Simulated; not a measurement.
# BP (F-43m): V_P, q = +2

Aim: the structure, spin and electronic states of V_P in BP (F-43m) with charge +2. The model is a cell of 54 host atoms with 1 P taken out.

Program: an electronic-structure code. Level of theory: plane-wave PAW DFT, r2SCAN; relaxation and single points of a defect supercell at fixed charge in a uniform background. Results are calculated unless marked as measured.

**1. Starting point**

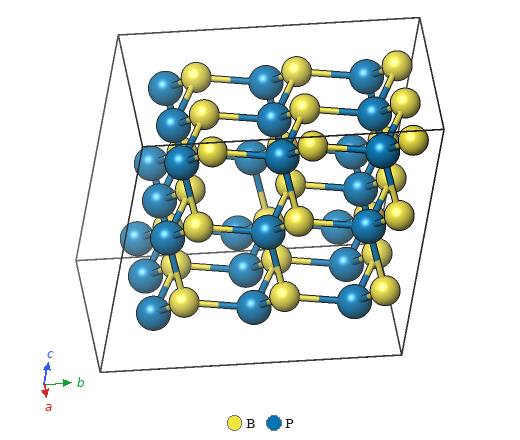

Start, viewed slightly off an axis; boron yellow, phosphorus blue.

The cell holds 53 atoms: 27 B and 26 P. Cell: a = 9.767 Å, b = 9.767 Å, c = 9.767 Å, α = 60.0°, β = 60.0°, γ = 60.0°. It derives from BP (space group F-43m). Nearest the centre at fractional (0.250, 0.583, 0.583): B34 at 1.99 Å, B16 at 1.99 Å, B28 at 1.99 Å, B32 at 1.99 Å, P15 at 3.26 Å, P11 at 3.26 Å, P27 at 3.26 Å, P21 at 3.26 Å. The cell carries charge +2.

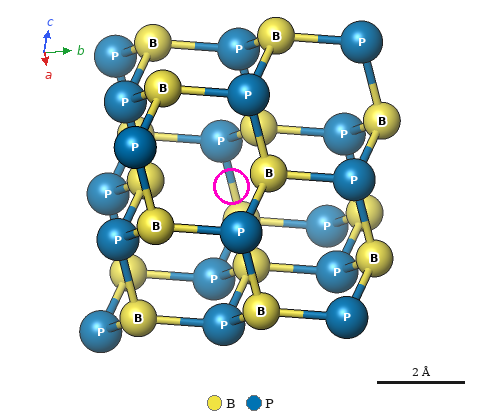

The atoms within 5 Å of the centre. A ring marks the centre wherever it is empty.

Known beforehand: the electronic dielectric constant, 9.31, and the static one, 9.42, computed on the host (DFPT, PBEsol, on the r2SCAN cell), and a cell off the functional's own equilibrium shifts the ionic part.

The relaxed host is scaled by +1.5 % along all axes; the dielectric constants are those of the unstrained host.

The cell's shortest repeat is 9.8 Å.

The total moment is held at 1 μB.

**2. Relaxing the atoms, r2SCAN**

Random displacements of about 0.05 Å break the site symmetry at the start, so that the relaxation can reach a distorted minimum if there is one. Forces are taken on a 2×2×2 shifted mesh. The cell holds 2 electrons fewer than the neutral one, with a uniform background that keeps it neutral on the whole. The electron count is odd, so at least one spin is unpaired; this run locks the moment at 1 μB.

The input, qp2_M1.relax/input.yaml:

```yaml
crystal:
  lattice:
    - [0.0, 6.90662457, 6.90662457]
    - [6.90662457, 0.0, 6.90662457]
    - [6.90662457, 6.90662457, 0.0]
  atoms:
    - { symbol: B, position: [0.0, 0.0, 0.0] }
    - { symbol: P, position: [0.25, 0.25, 0.25] }
    - { symbol: B, position: [0.0, 0.0, 0.33333333] }
    - { symbol: P, position: [0.25, 0.25, 0.58333333] }
    - { symbol: B, position: [0.0, 0.0, 0.66666667] }
    - { symbol: P, position: [0.25, 0.25, 0.91666667] }
    - { symbol: B, position: [0.0, 0.33333333, 0.0] }
    - { symbol: P, position: [0.25, 0.58333333, 0.25] }
    - { symbol: B, position: [0.0, 0.33333333, 0.33333333] }
    - { symbol: B, position: [0.0, 0.33333333, 0.66666667] }
    - { symbol: P, position: [0.25, 0.58333333, 0.91666667] }
    - { symbol: B, position: [0.0, 0.66666667, 0.0] }
    - { symbol: P, position: [0.25, 0.91666667, 0.25] }
    - { symbol: B, position: [0.0, 0.66666667, 0.33333333] }
    - { symbol: P, position: [0.25, 0.91666667, 0.58333333] }
    - { symbol: B, position: [0.0, 0.66666667, 0.66666667] }
    - { symbol: P, position: [0.25, 0.91666667, 0.91666667] }
    - { symbol: B, position: [0.33333333, 0.0, 0.0] }
    - { symbol: P, position: [0.58333333, 0.25, 0.25] }
    - { symbol: B, position: [0.33333333, 0.0, 0.33333333] }
    - { symbol: P, position: [0.58333333, 0.25, 0.58333333] }
    - { symbol: B, position: [0.33333333, 0.0, 0.66666667] }
    - { symbol: P, position: [0.58333333, 0.25, 0.91666667] }
    - { symbol: B, position: [0.33333333, 0.33333333, 0.0] }
    - { symbol: P, position: [0.58333333, 0.58333333, 0.25] }
    - { symbol: B, position: [0.33333333, 0.33333333, 0.33333333] }
    - { symbol: P, position: [0.58333333, 0.58333333, 0.58333333] }
    - { symbol: B, position: [0.33333333, 0.33333333, 0.66666667] }
    - { symbol: P, position: [0.58333333, 0.58333333, 0.91666667] }
    - { symbol: B, position: [0.33333333, 0.66666667, 0.0] }
    - { symbol: P, position: [0.58333333, 0.91666667, 0.25] }
    - { symbol: B, position: [0.33333333, 0.66666667, 0.33333333] }
    - { symbol: P, position: [0.58333333, 0.91666667, 0.58333333] }
    - { symbol: B, position: [0.33333333, 0.66666667, 0.66666667] }
    - { symbol: P, position: [0.58333333, 0.91666667, 0.91666667] }
    - { symbol: B, position: [0.66666667, 0.0, 0.0] }
    - { symbol: P, position: [0.91666667, 0.25, 0.25] }
    - { symbol: B, position: [0.66666667, 0.0, 0.33333333] }
    - { symbol: P, position: [0.91666667, 0.25, 0.58333333] }
    - { symbol: B, position: [0.66666667, 0.0, 0.66666667] }
    - { symbol: P, position: [0.91666667, 0.25, 0.91666667] }
    - { symbol: B, position: [0.66666667, 0.33333333, 0.0] }
    - { symbol: P, position: [0.91666667, 0.58333333, 0.25] }
    - { symbol: B, position: [0.66666667, 0.33333333, 0.33333333] }
    - { symbol: P, position: [0.91666667, 0.58333333, 0.58333333] }
    - { symbol: B, position: [0.66666667, 0.33333333, 0.66666667] }
    - { symbol: P, position: [0.91666667, 0.58333333, 0.91666667] }
    - { symbol: B, position: [0.66666667, 0.66666667, 0.0] }
    - { symbol: P, position: [0.91666667, 0.91666667, 0.25] }
    - { symbol: B, position: [0.66666667, 0.66666667, 0.33333333] }
    - { symbol: P, position: [0.91666667, 0.91666667, 0.58333333] }
    - { symbol: B, position: [0.66666667, 0.66666667, 0.66666667] }
    - { symbol: P, position: [0.91666667, 0.91666667, 0.91666667] }
  host:
    repeats: [3, 3, 3]
    atoms:
      - { symbol: B, position: [0.0, 0.0, 0.0] }
      - { symbol: P, position: [0.75, 0.75, 0.75] }
total_charge: 2
basis:
  ecutwfc: 500
  xc_grid: 2
hamiltonian:
  xc: r2scan
  pseudopotentials: { kind: paw, paw: { folder: soft_1 } }
kpoints:
  mp_grid: { grid: [2, 2, 2], shift: [0.5, 0.5, 0.5] }
magnetization:
  spin_polarized: true
  initial_magnetization: 1
  spin_locking: { lock_magnetization: hard }
scf:
  occupations: { method: fixed }
  max_iter: 60
output:
  forces: true
  charged_corrections:
    epsilon: 9.31
    static_epsilon: 9.42
    defect_position: [0.25, 0.583333, 0.583333]
relax:
  f_tol: 0.02
  max_steps: 80
  random_displacement: { amplitude: 0.05, seed: 4836 }
checkpoint:
  write: "../qp2_M1.relax.run"
  compress: false
  write_wavefunctions: true
  write_every: 100000
```

On the command line:

```sh
> dft run input.yaml --threads 4 --pin off --max-ram 7536MiB --backend cpu --events-out ev --progress --plain --runs-dir out
```

Numbers of over 12 decimals in the logs are rounded to 6 here.

The log of the run:

```text
[... repeated set-up lines and file paths are left out, and long positions are rounded to six places ...]
Warning: This run holds its total moment fixed (magnetization.spin_locking.lock_magnetization: hard) and mixes its density by anderson or broyden (scf.mixing.algorithm, typed or taken by auto). [...]
Engine: dft, x86_64-unknown-linux-gnu
Pseudopotentials: kind: paw
Pseudopotential: B, paw, valence charge 3, recommended cutoff 500 eV (meta_gga), soft_1/B.paw
Pseudopotential: P, paw, valence charge 5, recommended cutoff 500 eV (meta_gga), soft_1/P.paw
Functional definition: r2SCAN
  parameter k0 = 0.174
  parameter k1 = 0.065
  parameter a1 = 4.9479
  exchange = r2scan_x(k0 = k0, k1 = k1, a1 = a1)
  correlation = r2scan_c
Crystal: 53 atoms, lattice volume = 658.912 Å³
Basis set: ecut = 500 eV, 16625 PW (Γ), exchange–correlation on 144×144×144 points (8 copies of the dense FFT grid, shifted against one another)
Bands: 158, of which v1, the nominal top of the filled ones, is band 105 counted from 1 (104 counted from 0)
Symmetry: 1 space group operations
k-points: 4 of 8 (time reversal used)
Non-local potential: B, projectors of the file, l = 0: 2, l = 1: 2, l = 2: 1
Non-local potential: P, projectors of the file, l = 0: 2, l = 1: 2, l = 2: 1
PAW form: soft (Blöchl's): semilocal exchange-correlation on the pseudo side does not see the compensation charge
PAW frozen core: B, regenerated for the run's functional (the file was generated under x = pbe(κ = 0.804, μ = 0.219515), c = pbe(β = 0.066725))
PAW frozen core: P, regenerated for the run's functional (the file was generated under x = pbe(κ = 0.804, μ = 0.219515), c = pbe(β = 0.066725))
PAW one-centre angular grid: B, 302 points (default); XC on 223 of its mesh's 2233 points in the sphere
PAW one-centre angular grid: P, 302 points (default); XC on 160 Gauss nodes
Initial density: superposition of atomic densities (chi_scale 0.1, normalization cell)
Starting moments: Σ|m| = 1 μB on 53 of 53 sites
Initial wavefunctions: pseudopotential atomic-orbital guess
Functional: x = r2scan, c = r2scan; τ floored in thin density (d = 2e-4 eV/Å³)
SCF iter   1: F=—  HF=-24008.409876 eV  |F-HF|=—  |Δ(HF+E_count)|=         —  Δρ=3.93e-2 (↑3.91e-2 ↓3.93e-2)  dr2=4.48e1  dr2_τ=1.12e0  dr2_m=1.63e-2  M=1.000 μB ∫|m|=1.002 μB  β_m=1.20  ethr=3.10e-3  ⟨swp⟩=5.2  Hψ=4735  notcnv=0  defer=393
preconditioner: auto → Resta (q_TF=auto, 2.253 Å⁻¹)  ε∞=4.5  [insulator: Δε(μ)=0.287 eV  Ē_g=11.212 eV  n_scr=136 (ndim 8)  ℏωp=20.9 eV  f_vac=0.000  ε∞_Penn≈4.5]
spin=Collinear: Resta preconditioning applied to the charge; magnetization (m = ρ↑ − ρ↓) channel mixes plain (no charge-response kernel on spin).
SCF iter   2: F=—  HF=-24002.528146 eV  |F-HF|=—  |Δ(HF+E_count)|=    5.88e0  Δρ=2.73e-2 (↑2.73e-2 ↓2.72e-2)  dr2=2.02e1  dr2_τ=4.10e-2  dr2_m=2.60e-4  M=1.000 μB ∫|m|=1.054 μB  β_m=1.20  ethr=3.10e-3  ⟨swp⟩=2.5  Hψ=1930  notcnv=0  defer=410  κ⁻¹=1.0e0(r=1)
SCF iter   3: F=—  HF=-24000.004991 eV  |F-HF|=—  |Δ(HF+E_count)|=    2.52e0  Δρ=9.66e-3 (↑9.66e-3 ↓9.46e-3)  dr2=2.49e0  dr2_τ=8.15e-3  dr2_m=1.14e-2  M=1.000 μB ∫|m|=1.098 μB  β_m=1.20  ethr=3.10e-3  ⟨swp⟩=3.0  Hψ=1754  notcnv=0  defer=406  κ⁻¹=5.6e-2(r=2)
SCF iter   4: F=—  HF=-23999.973645 eV  |F-HF|=—  |Δ(HF+E_count)|=   3.13e-2  Δρ=5.62e-3 (↑5.62e-3 ↓5.60e-3)  dr2=9.52e-1  dr2_τ=2.88e-3  dr2_m=4.01e-4  M=1.000 μB ∫|m|=1.067 μB  β_m=1.20  ethr=1.19e-3  ⟨swp⟩=2.5  Hψ=1171  notcnv=0  defer=408  κ⁻¹=1.6e-2(r=3)
SCF iter   5: F=—  HF=-23999.944961 eV  |F-HF|=—  |Δ(HF+E_count)|=   2.87e-2  Δρ=1.60e-3 (↑1.55e-3 ↓1.60e-3)  dr2=7.33e-2  dr2_τ=2.96e-4  dr2_m=6.97e-4  M=1.000 μB ∫|m|=1.096 μB  β_m=1.20  ethr=4.56e-4  ⟨swp⟩=3.2  Hψ=1834  notcnv=0  defer=412  κ⁻¹=1.1e-3(r=4)
SCF iter   6: F=—  HF=-23999.955340 eV  |F-HF|=—  |Δ(HF+E_count)|=   1.04e-2  Δρ=8.96e-4 (↑8.89e-4 ↓8.96e-4)  dr2=2.18e-2  dr2_τ=8.94e-5  dr2_m=9.33e-5  M=1.000 μB ∫|m|=1.071 μB  β_m=1.20  ethr=3.51e-5  ⟨swp⟩=3.0  Hψ=1457  notcnv=0  defer=412  κ⁻¹=5.3e-4(r=5)
SCF iter   7: F=—  HF=-23999.959827 eV  |F-HF|=—  |Δ(HF+E_count)|=   4.49e-3  Δρ=3.92e-4 (↑3.71e-4 ↓3.92e-4)  dr2=2.41e-3  dr2_τ=4.66e-5  dr2_m=3.87e-5  M=1.000 μB ∫|m|=1.066 μB  β_m=1.20  ethr=1.05e-5  ⟨swp⟩=3.2  Hψ=1708  notcnv=0  defer=412  κ⁻¹=5.1e-5(r=6)
SCF iter   8: F=—  HF=-23999.960620 eV  |F-HF|=—  |Δ(HF+E_count)|=   7.93e-4  Δρ=2.15e-4 (↑2.15e-4 ↓2.09e-4)  dr2=8.24e-4  dr2_τ=1.19e-5  dr2_m=2.87e-6  M=1.000 μB ∫|m|=1.068 μB  β_m=1.20  ethr=1.15e-6  ⟨swp⟩=2.0  Hψ=1893  notcnv=0  defer=412  κ⁻¹=1.4e-5(r=7)
SCF iter   9: F=—  HF=-23999.960969 eV  |F-HF|=—  |Δ(HF+E_count)|=   3.49e-4  Δρ=4.91e-5 (↑4.91e-5 ↓4.00e-5)  dr2=4.47e-5  dr2_τ=3.22e-7  dr2_m=2.51e-6  M=1.000 μB ∫|m|=1.067 μB  β_m=1.20  ethr=3.94e-7  ⟨swp⟩=2.5  Hψ=1790  notcnv=0  defer=412  κ⁻¹=2.0e-6(r=8)
SCF iter  10: F=—  HF=-23999.960998 eV  |F-HF|=—  |Δ(HF+E_count)|=   2.91e-5  Δρ=2.30e-5 (↑2.30e-5 ↓2.15e-5)  dr2=1.28e-5  dr2_τ=1.30e-7  dr2_m=1.12e-7  M=1.000 μB ∫|m|=1.066 μB  β_m=1.20  ethr=4.78e-9  ⟨swp⟩=5.5  Hψ=3970  notcnv=0  κ⁻¹=4.0e-7(r=8)
SCF iter  11: F=—  HF=-23999.960998 eV  |F-HF|=—  |Δ(HF+E_count)|=   2.53e-7  Δρ=1.19e-5 (↑1.15e-5 ↓1.19e-5)  dr2=3.05e-6  dr2_τ=4.08e-8  dr2_m=9.15e-8  M=1.000 μB ∫|m|=1.066 μB  β_m=1.20  ethr=4.78e-9  ⟨swp⟩=4.0  Hψ=3247  notcnv=0  κ⁻¹=1.4e-6(r=8)
SCF iter  12: F=-23999.960999 eV  HF=-23999.960999 eV  |F-HF|=2.20e-7  |Δ(HF+E_count)|=   8.30e-7  Δρ=5.51e-6 (↑5.30e-6 ↓5.51e-6)  dr2=7.32e-7  dr2_τ=6.63e-9  dr2_m=1.53e-8  M=1.000 μB ∫|m|=1.066 μB  ethr=1.46e-9  ⟨swp⟩=4.0  Hψ=2776  notcnv=0
SCF 1 converged in 12 iterations: F = -23999.960999 eV  dr2 = 7.32e-7
  greatest PAW one-centre occupation: 0.762 electrons in one spin orbital (limit 2), on the P atom at site 34 (counted from 0), in its partial waves of l = 0
relax step   1: F+E_penalty+E_count = -23999.96099949 eV  Δ(F+E_penalty+E_count) = +0.000e0 eV  max|allowed force component| = 1.811e0 eV/Å  Δτ_max = 0.0000 Å  (12 SCF iters, dr2 threshold 1.00e-5 eV, accepted)
[... the SCF cycles and remarks between the steps are left out from here to the last step ...]
relax step   2: F+E_penalty+E_count = -24001.67530345 eV  Δ(F+E_penalty+E_count) = -1.714e0 eV  max|allowed force component| = 1.046e0 eV/Å  Δτ_max = 0.1941 Å  (10 SCF iters, dr2 threshold 1.00e-4 eV, accepted)
relax step   3: F+E_penalty+E_count = -24002.16412935 eV  Δ(F+E_penalty+E_count) = -4.888e-1 eV  max|allowed force component| = 4.047e-1 eV/Å  Δτ_max = 0.1951 Å  (9 SCF iters, dr2 threshold 6.83e-5 eV, accepted)
[...]
SCF iter   1: F=—  HF=-24002.221447 eV  |F-HF|=—  |Δ(HF+E_count)|=         —  Δρ=3.47e-5 (↑1.13e-5 ↓3.47e-5)  dr2=1.04e-5  dr2_τ=5.18e-7  dr2_m=1.14e-6  M=1.000 μB ∫|m|=1.153 μB  β_m=1.20  ethr=3.99e-8  ⟨swp⟩=4.0  Hψ=2492  notcnv=0  defer=412
SCF iter   2: F=—  HF=-24002.221451 eV  |F-HF|=—  |Δ(HF+E_count)|=   4.32e-6  Δρ=2.34e-5 (↑1.52e-5 ↓2.34e-5)  dr2=7.95e-6  dr2_τ=1.25e-8  dr2_m=1.32e-7  M=1.000 μB ∫|m|=1.153 μB  β_m=1.20  ethr=4.99e-9  ⟨swp⟩=2.0  Hψ=1990  notcnv=0  defer=412  κ⁻¹=1.0e0(r=1)
SCF iter   3: F=—  HF=-24002.221450 eV  |F-HF|=—  |Δ(HF+E_count)|=   1.14e-6  Δρ=1.17e-5 (↑1.17e-5 ↓8.25e-6)  dr2=1.98e-6  dr2_τ=4.34e-9  dr2_m=2.03e-8  M=1.000 μB ∫|m|=1.153 μB  β_m=1.20  ethr=3.80e-9  ⟨swp⟩=2.0  Hψ=1696  notcnv=0  defer=412  κ⁻¹=2.2e-1(r=2)
SCF iter   4: F=—  HF=-24002.221450 eV  |F-HF|=—  |Δ(HF+E_count)|=   3.05e-7  Δρ=3.32e-6 (↑3.32e-6 ↓2.28e-6)  dr2=7.41e-8  dr2_τ=6.57e-10  dr2_m=3.24e-8  M=1.000 μB ∫|m|=1.153 μB  β_m=1.20  ethr=4.78e-11  ⟨swp⟩=3.0  Hψ=4494  notcnv=0  κ⁻¹=1.5e-2(r=3)
SCF iter   5: F=—  HF=-24002.221450 eV  |F-HF|=—  |Δ(HF+E_count)|=   1.91e-7  Δρ=1.21e-6 (↑1.11e-6 ↓1.21e-6)  dr2=2.62e-8  dr2_τ=5.23e-11  dr2_m=2.85e-10  M=1.000 μB ∫|m|=1.153 μB  β_m=1.20  ethr=3.55e-11  ⟨swp⟩=5.0  Hψ=4031  notcnv=0  κ⁻¹=1.5e-3(r=4)
SCF iter   6: F=-24002.221450 eV  HF=-24002.221450 eV  |F-HF|=1.05e-9  |Δ(HF+E_count)|=   6.18e-9  Δρ=4.77e-7 (↑4.41e-7 ↓4.77e-7)  dr2=3.36e-9  dr2_τ=1.24e-11  dr2_m=8.54e-11  M=1.000 μB ∫|m|=1.153 μB  ethr=1.25e-11  ⟨swp⟩=3.4  Hψ=2788  notcnv=0
SCF 22 converged in 6 iterations: F = -24002.221450 eV  dr2 = 3.36e-9
relax step  22: F+E_penalty+E_count = -24002.22145014 eV  Δ(F+E_penalty+E_count) = -5.309e-6 eV  max|allowed force component| = 4.189e-3 eV/Å  Δτ_max = 0.0002 Å  (6 SCF iters, accepted)
NSCF: frozen V_eff on 4 k-points
the band table was solved once a step of the walk had ended and its energy, with any forces and stress, was formed, with the checks that follow a solve (8013 applications of the Hamiltonian). They found nothing against the state; [...]
iter 1 solved again at ethr=1.61e-12 eV; its pass at ethr=3.10e-3 eV (dr2=3.36e-9 eV) is discarded
SCF iter   1: F=—  HF=-24002.221450 eV  |F-HF|=—  |Δ(HF+E_count)|=         —  Δρ=4.76e-7 (↑4.40e-7 ↓4.76e-7)  dr2=3.34e-9  dr2_τ=1.24e-11  dr2_m=8.22e-11  M=1.000 μB ∫|m|=1.153 μB  β_m=1.20  ethr=1.61e-12  ⟨swp⟩=2.1  Hψ=4346  notcnv=0
SCF iter   2: F=-24002.221450 eV  HF=-24002.221450 eV  |F-HF|=6.26e-10  |Δ(HF+E_count)|=  6.88e-10  Δρ=3.43e-7 (↑3.32e-7 ↓3.43e-7)  dr2=1.90e-9  dr2_τ=3.09e-12  dr2_m=2.98e-12  M=1.000 μB ∫|m|=1.153 μB  ethr=1.60e-12  ⟨swp⟩=2.0  Hψ=2132  notcnv=0
SCF 23 converged in 2 iterations: F = -24002.221450 eV  dr2 = 1.90e-9
NSCF: frozen V_eff on 4 k-points
the band table was solved once a step of the walk had ended and its energy, with any forces and stress, was formed, with the checks that follow a solve (4900 applications of the Hamiltonian). They found nothing against the state; [...]
SCF converged after 2 iterations
Stability not checked: this state was not tested for a lower state beside it, because the mixer in use, unlike msr1, does not test its closes by its own steps (another_mixer; see scf.mixing.algorithm and scf.lower_state_search)
Magnetization: 1.0000 μB (105.0000 up, 104.0000 down)
Absolute magnetization: 1.1559 μB (∫|ρ↑−ρ↓|, with the PAW one-centre terms)
Spin contamination: 0.0141 ħ² per cell (⟨S²⟩ above its minimum at these occupations)
Per-site moments (μB) at R_I (Å): [(0.0039944, 0.819496), (0.00211074, 0.821953), (0.00266795, 0.817826), [... 50 left out ...]
Free energy (F): -24002.221450 eV
Harris-Foulkes:  -24002.221450 eV  (|F-HF|=6.26e-10)
Internal energy: -24002.221450 eV  (E = F + TS)
E sigma→0 (E₀):  -24002.221450 eV
Fermi energy:    7.900538 (↑ 7.940647, ↓ 7.804310) eV
--- Per-component energies (eV) ---
  E_band       = 329.578413
  E_kinetic    = 3086.548122
  E_local      = -2017.150315  (includes V_loc(G=0)·N_el)
  E_nonlocal   = 1013.245521
  E_hartree    = 597.990316
  E_xc         = -2626.190370
  E_vxc        = -2812.355744  (∫ρ·V_xc dr)
  E_paw        = -16861.668465  (= ΣΔE_a)
  E_vpaw       = -264.545832  (= ΣTr[D̂ρ^β])
  E_aug_tail   = 0.000003  (compensation charges beyond the density's cutoff)
  E_vtau       = 127.856135  (kinetic-family band-sum trace: ∫τ·v_τ [+ j·A + Jᵃ·Aᵃ] dr)
  E_ewald      = -7192.136425
  E_core_change = -2.859838  (= ΣΔE_core)
  E_smearing   = -0.000000  (= −TS)
  E_closure    = -0.000000  (closes the sum)
  E_deformation_potential = 30.335186  (in the stress; not in F)
  Σ components = -24002.221450   (vs F -24002.221450, Δ=0.00e0)
--- Forces (eV/Å), atoms counted from 1 ---
  atom   1  B     -0.00169790     0.00244219    -0.00198013
  atom   2  P      0.00191892    -0.00410900     0.00072748
  [... 1 atom left out ...]
  atom   4  P     -0.00078106    -0.00132376    -0.00055728
  [... 3 atoms left out ...]
  atom   8  P      0.00234297    -0.00014768     0.00077199
  [... 4 atoms left out ...]
  atom  13  P      0.00053064     0.00002933    -0.00005714
  [... 1 atom left out ...]
  atom  15  P      0.00070140    -0.00298107     0.00055710
  atom  16  B     -0.00053292     0.00036952    -0.00178024
  [... 4 atoms left out ...]
  atom  21  P     -0.00034429     0.00064079     0.00020073
  [... 3 atoms left out ...]
  atom  25  P      0.00180213    -0.00018494     0.00028211
  [... 2 atoms left out ...]
  atom  28  B      0.00002970     0.00074260    -0.00060333
  [... 3 atoms left out ...]
  atom  32  B     -0.00204594    -0.00080571    -0.00010058
  [... 1 atom left out ...]
  atom  34  B     -0.00024227     0.00340633     0.00029755
  [... 19 atoms left out ...]
  max |Σ_I F_I| component: 4.25e-3 eV/Å
--- Charged-cell corrections in eV (Makov–Payne, q = +2.000 e, ε = 9.420) ---
  F (periodic)     = -24002.221450  (uncorrected; the corrections below are reported, never added to it)
  E_corr1          = +1.014755  (monopole, q²α_M/2εL)
  F Makov-Payne    = -24001.206695  (F + E_corr1; no measured alignment; for a localised charge, not one spread in a band: unchecked)
  no potential alignment in this run, which stands beside a crystal: run the host's input off dft write-host-input, and read the two finished runs by dft place-levels (neither reads a slab, a wire or a sheet, whose cell leaves a vacuum)
--- Band table (eV; the first three rows and the last of 8) ---
  k-point 0 ↑: bands = ["-7.4166", "-6.4518", "-5.8800", "-5.8800", [... 150 left out ...] "14.3930", "14.4535", "14.8235", "14.8278"]
  k-point 1 ↑: bands = ["-7.0946", "-6.7660", "-6.4251", "-6.1758", [... 150 left out ...] "14.4300", "14.5319", "14.6103", "14.6646"]
  [... further k-points left out ...]
--- Relaxed structure (22 steps of the walk, 21 accepted, 0 SCFs on fresh bases) ---
  F+E_penalty+E_count = -24002.22145014 eV   max|allowed force component| = 4.189e-3 eV/Å
  atoms:
    - { symbol: B, position: [-0.001454, 0.000774, 8.335956086705806e-5] }
    - { symbol: P, position: [0.249585, 0.250228, 0.250008] }
    [... 1 atom left out ...]
    - { symbol: P, position: [0.248018, 0.251501, 0.581843] }
    [... 3 atoms left out ...]
    - { symbol: P, position: [0.247956, 0.582152, 0.251178] }
    [... 4 atoms left out ...]
    - { symbol: P, position: [0.247879, 0.918863, 0.251227] }
    [... 1 atom left out ...]
    - { symbol: P, position: [0.248215, 0.918302, 0.582006] }
    - { symbol: B, position: [-0.041632, 0.680736, 0.680329] }
    [... 4 atoms left out ...]
    - { symbol: P, position: [0.584616, 0.251533, 0.581761] }
    [... 3 atoms left out ...]
    - { symbol: P, position: [0.584622, 0.582187, 0.251067] }
    [... 2 atoms left out ...]
    - { symbol: B, position: [0.346431, 0.292769, 0.680274] }
    [... 3 atoms left out ...]
    - { symbol: B, position: [0.346427, 0.680679, 0.292374] }
    [... 1 atom left out ...]
    - { symbol: B, position: [0.345399, 0.679793, 0.679334] }
    [... 19 atoms left out ...]
```

It took 11 min on 4 threads of Intel Xeon Platinum 8375C at 2.90GHz (Ice Lake), shared host; peak memory 3.6 GiB.

[end of part 1 of 2]

[Logs are printed without paths, hosts, clocks, repeated set-up lines and the standing remarks that a program may print on its own settings, such as how far it seeks lower states.]

[Hosts, paths, dates, database ids (printed as entryN), source tags and the programs' standing remarks are cut or masked in the printed files.]

[A defect's name tells the site on which it was built; relaxed atoms can leave that site.]

[For some hosts the program warned that the k-mesh of the response run may be too coarse for force constants and the static dielectric constant; such warnings are not shown here.]
